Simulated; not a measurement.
# Optical spectrum of Zn2SeS (model structure), level by level, part 2 of 2

Settings are changed, step by step, from a base run on Zn2SeS (model structure). The cell was made here by substitution or stacking, whether or not such a phase is known.

DFT, PBE, plane-wave PAW, default files, scalar-relativistic, independent-particle optical response without local fields.

So far. Step 4 (Spin-orbit coupling): The static polarisability stays at 2.57 Å, the least direct gap goes from 2.42 to 2.34 eV, the onset goes from 2.71 to 2.68 eV and the strongest peak stays at 6.12 eV, at 9.5 times the base run's time. Step 5 (Uniaxial strain, x +6.0 %): The static polarisability goes from 2.57 to 2.68 Å, the least direct gap goes from 2.42 to 2.08 eV, the onset goes from 2.71 to 2.66 eV and the strongest peak goes from 6.12 to 6.67 eV, at 2.0 times the base run's time.

## Step 7: Functional LDA

Another local or semilocal functional on the same cell shows how much of the result is the choice of functional.

This step: DFT, LDA, plane-wave PAW, default files, scalar-relativistic, independent-particle optical response without local fields.

The input, input.yaml:

```yaml
crystal:
  lattice:
    - [4.0456670151, 0.0, 0.0]
    - [0.0, 4.0456670151, 0.0]
    - [0.0, 0.0, 29.6132246298]
  atoms:
    - { symbol: Se, position: [0.0, 0.0, 0.2711989188] }
    - { symbol: Zn, position: [0.0, 0.5, 0.3221115148] }
    - { symbol: Zn, position: [0.5, 0.0, 0.3221115148] }
    - { symbol: S, position: [0.5, 0.5, 0.3671139347] }
  periodic: [true, true, false]
kpoints:
  mp_grid: { grid: [7, 7, 1] }
scf:
  occupations: { method: fixed }
hamiltonian:
  xc: lda
  pseudopotentials: { kind: paw }
output:
  optics:
    e_range: [0, 20]
    de: 0.05
    sigma: 0.15
    nscf_kmesh: { grid: [12, 12, 1] }
    bands: { spectra_wanted_up_to: 20 }
```

Launch:

```sh
$ dft run input.yaml --threads 4 --pin off --max-ram 8192MiB --backend cpu --events-out ev --progress --plain --runs-dir out
```

Numbers of over 12 decimals in the logs are rounded to 6 here.

The program printed:

```text
[...]
Crystal: 4 atoms, lattice volume = 484.692 Å³
Basis set: ecut = 420 eV, 9507 PW (Γ)
Bands: 28, of which v1, the nominal top of the filled ones, is band 23 counted from 1 (22 counted from 0)
[...]
k-points: 10 of 49
[...]
SCF 1 converged in 12 iterations: F = -12747.079813 eV  dr2 = 3.37e-12
[...]
SCF converged after 12 iterations
Free energy (F): -12747.079813 eV
[...]
Fermi energy:    -6.461306 eV
[...]
(head of the table of spectra)
# eps_inf(xx yy zz) = 2.161537 2.161537 1.891552
# eps_inf_bands = all
# eps_inf_summed_bands(xx yy zz) = 2.148738 2.148738 1.878659
# eps_inf_completed(xx yy zz) = 2.161537 2.161537 1.891552
# k_sum = mesh_cells
# eps2_relative_error = 0.0011
# eps_inf_relative_error = 0.0045
# f_sum_n_eff(xx yy zz) = 18.584612 18.584612 18.531998 of n_electrons = 46.000000
# f_sum_n_eff_momentum_only(xx yy zz) = 18.411709 18.411709 18.387565
# n_bands = 149
# n_bands_set_by = photon_energy
# valid_up_to_ev = 27.317849
# evaluated_top_ev = 77.550000
# all_electron_strengths = true
# band_completion = completed
# lanczos_steps = 5
# wanted_up_to_ev = 20.000000
# change_inside_cells = 0.0002 (estimated)
```

Run time: 85 s. Hardware: 4 threads of Intel Xeon Platinum 8488C (Sapphire Rapids), shared host; peak memory 2.4 GiB; 5.5 min of CPU time.

Numbers from this step:

- static polarisability along x: 2.737 Å
- onset (0.5 % absorbance, or the direct gap if higher): 2.545 eV
- strongest absorbance peak: 6.041 eV
- peak absorbance: 21.23 %
- least direct gap on the mesh: 2.219 eV
- bands summed: 149
- spectra valid up to: 27.32 eV
- program's estimate of the k-sum error in Im epsilon: 0.11 %
- electrons in the f-sum: 18.58

The absorbance of the free sheet has structure finer than the step of the table below, so its rows give means over 2 eV, whole bins alone (the curve runs from 0 to 20 eV). Peaks (eV: height): base run 4.8: 14.7, 6.1: 20.8, 7.0: 18.8; functional LDA 4.5: 14.9, 6.0: 21.2.

The runs together. The absorbance of the free sheet by photon energy; means over each step:

| photon energy (eV) | base run (%) | functional LDA (%) |
| --- | --- | --- |
| 2 | 0.233 | 0.430 |
| 4 | 7.78 | 8.51 |
| 6 | 13.9 | 14.2 |
| 8 | 10.3 | 9.55 |
| 10 | 4.27 | 4.04 |
| 12 | 3.26 | 3.17 |
| 14 | 2.28 | 2.21 |
| 16 | 2.31 | 2.26 |
| 18 | 1.94 | 1.90 |

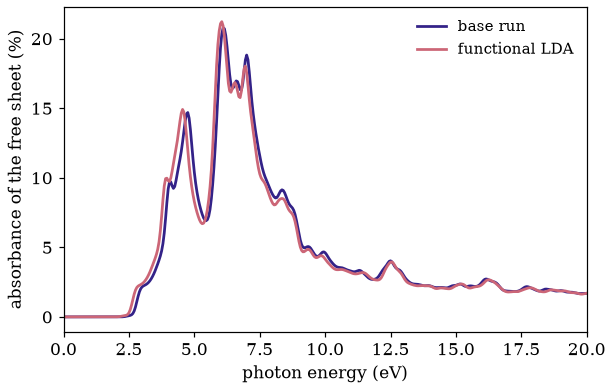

Absorbance of the free sheet against photon energy.

The static polarisability goes from 2.57 to 2.74 Å, the least direct gap goes from 2.42 to 2.22 eV, the onset goes from 2.71 to 2.54 eV and the strongest peak goes from 6.12 to 6.04 eV, at about the same cost.

## Step 8: Sum at the mesh points, 12×12×1

How good is the plain sum over mesh points?

This step: DFT, PBE, plane-wave PAW, default files, scalar-relativistic, independent-particle optical response without local fields.

Changes to input.yaml since step 7:

```diff
@@ -16,3 +16,3 @@
 hamiltonian:
-  xc: lda
+  xc: pbe
   pseudopotentials: { kind: paw }
@@ -24,2 +24,3 @@
     nscf_kmesh: { grid: [12, 12, 1] }
+    kdotp_interpolation: "off"
     bands: { spectra_wanted_up_to: 20 }
```

The program printed:

```text
[...]
Crystal: 4 atoms, lattice volume = 484.692 Å³
Basis set: ecut = 420 eV, 9507 PW (Γ)
Bands: 28, of which v1, the nominal top of the filled ones, is band 23 counted from 1 (22 counted from 0)
[...]
k-points: 10 of 49
[...]
SCF 1 converged in 11 iterations: F = -13011.451629 eV  dr2 = 1.76e-12
[...]
SCF converged after 11 iterations
Free energy (F): -13011.451629 eV
[...]
Fermi energy:    -6.260320 eV
[...]
(head of the table of spectra)
# eps_inf(xx yy zz) = 2.091391 2.091391 1.864764
# eps_inf_bands = all
# eps_inf_summed_bands(xx yy zz) = 2.078659 2.078659 1.851918
# eps_inf_completed(xx yy zz) = 2.091391 2.091391 1.864764
# k_sum = mesh_points (output.optics.kdotp_interpolation: off)
# eps_inf_relative_error = 0.0009
# f_sum_n_eff(xx yy zz) = 18.587296 18.587296 18.528553 of n_electrons = 46.000000
# f_sum_n_eff_momentum_only(xx yy zz) = 18.356957 18.356957 18.324864
# n_bands = 150
# n_bands_set_by = photon_energy
# valid_up_to_ev = 27.401760
# evaluated_top_ev = 77.000000
# all_electron_strengths = true
# band_completion = completed
# lanczos_steps = 5
# wanted_up_to_ev = 20.000000
```

It took 63 s on 4 threads; peak memory 2.3 GiB.

Numbers from this step:

| Property | Result |
| --- | --- |
| static polarisability along x | 2.572 Å |
| least direct gap on the mesh | 2.421 eV |
| bands summed | 150 |
| spectra valid up to | 27.40 eV |
| electrons in the f-sum | 18.59 |

The sum runs over mesh points 0.13 Å⁻¹ apart with no interpolation, so peaks are partly noise of the mesh and static values carry its error.

The absorbance of the free sheet has structure finer than the step of the table below, so its rows give means over 1 eV, whole bins alone (the curve runs from 0 to 20 eV). Peaks (eV: height): base run 4.8: 14.7, 6.1: 20.8, 7.0: 18.8; sum at the mesh points, 12×12×1 4.5: 14.3, 6.2: 21.6.

The runs together. Table of absorbance of the free sheet by photon energy; means over each step:

| photon energy (eV) | base run (%) | sum at the mesh points, 12×12×1 (%) |
| --- | --- | --- |
| 1 | 0 | 0 |
| 2 | 0.0100 | 0.0122 |
| 3 | 1.74 | 1.79 |
| 4 | 7.68 | 7.67 |
| 5 | 10.6 | 11.0 |
| 6 | 15.3 | 15.0 |
| 7 | 16.0 | 15.9 |
| 8 | 9.39 | 9.34 |
| 9 | 6.37 | 6.18 |
| 10 | 4.26 | 4.36 |
| 11 | 3.36 | 3.42 |
| 12 | 3.13 | 3.16 |
| 13 | 3.02 | 3.01 |
| 14 | 2.21 | 2.14 |
| 15 | 2.22 | 2.23 |
| 16 | 2.44 | 2.45 |
| 17 | 1.97 | 1.95 |
| 18 | 2.01 | 2.02 |
| 19 | 1.86 | 1.84 |

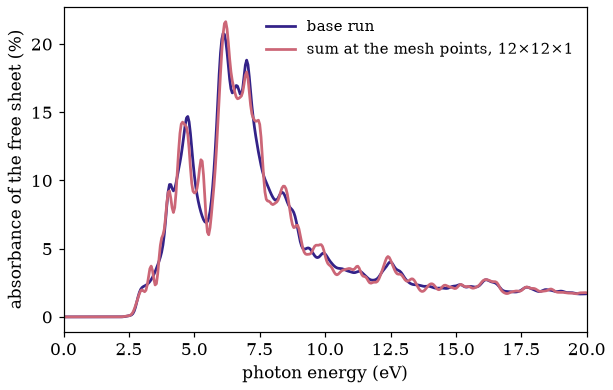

Absorbance of the free sheet against photon energy.

The static polarisability stays at 2.57 Å and the least direct gap stays at 2.42 eV, in 74 % of the base run's time.

## Step 9: Cost and result

Missteps, static runs and runs along another axis are left out of this table.

Times are for 4 threads of Intel Xeon Platinum 8488C (Sapphire Rapids), shared host. The runs compared:

| no. | run | static polarisability along x (Å) | least direct gap on the mesh (eV) | time | memory (GiB) |
| --- | --- | --- | --- | --- | --- |
| 1 | spectrum | 2.571 | 2.421 | 85 s | 2.4 |
| 2 | spin-orbit coupling | 2.574 | 2.338 | 13 min | 6.6 |
| 3 | uniaxial strain, x +6.0 % | 2.685 | 2.081 | 2.9 min | 3.0 |
| 4 | functional LDA | 2.737 | 2.219 | 85 s | 2.4 |
| 5 | sum at the mesh points, 12×12×1 (k not converged) | 2.572 | 2.421 | 63 s | 2.3 |

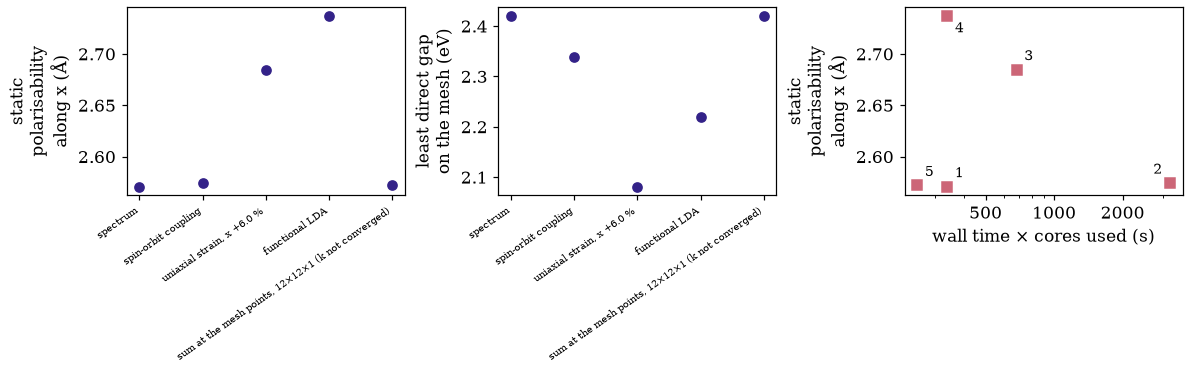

The series as plots; the last panel sets the first result against cost, with the runs numbered as in the table.

## Step 10: Outcome

| Quantity | Value |
| --- | --- |
| static polarisability along x | 2.57 Å |
| onset (0.5 % absorbance, or the direct gap if higher) | 2.71 eV |
| strongest absorbance peak | 6.12 eV |
| peak absorbance | 20.8 % |

The static polarisability, missteps apart, moves most in “functional LDA” (+6 %) and “uniaxial strain, x +6.0 %” (+4 %). It changes by under 1 % in “spin-orbit coupling” and “sum at the mesh points, 12×12×1”. In the base run the highest peak of the absorbance is 20.8 % of normally incident light, at 6.12 eV (E ∥ x, up to 20 eV). Across the runs of step 9 the static polarisability along x runs from 2.57 Å (spectrum) to 2.74 Å (functional LDA), while the wall time spans a factor of 13. Excitons and phonon-assisted transitions are missing, and so are local fields; PBE gaps are as a rule too small, which pulls the onset down and the polarisability up. In the base run ε includes the program's bounded estimate of what the bands above those summed add. In the base run the cell is 29.6 Å high, and the in-plane polarisability is (ε − 1) times that height over 4π; a run in another cell uses its own height.

[Logs are printed without paths, hosts, clocks, repeated set-up lines and the standing remarks that a program may print on its own settings, such as how far it seeks lower states.]

[Hosts, paths, dates, database ids (printed as entryN), source tags and the programs' standing remarks are cut or masked in the printed files.]
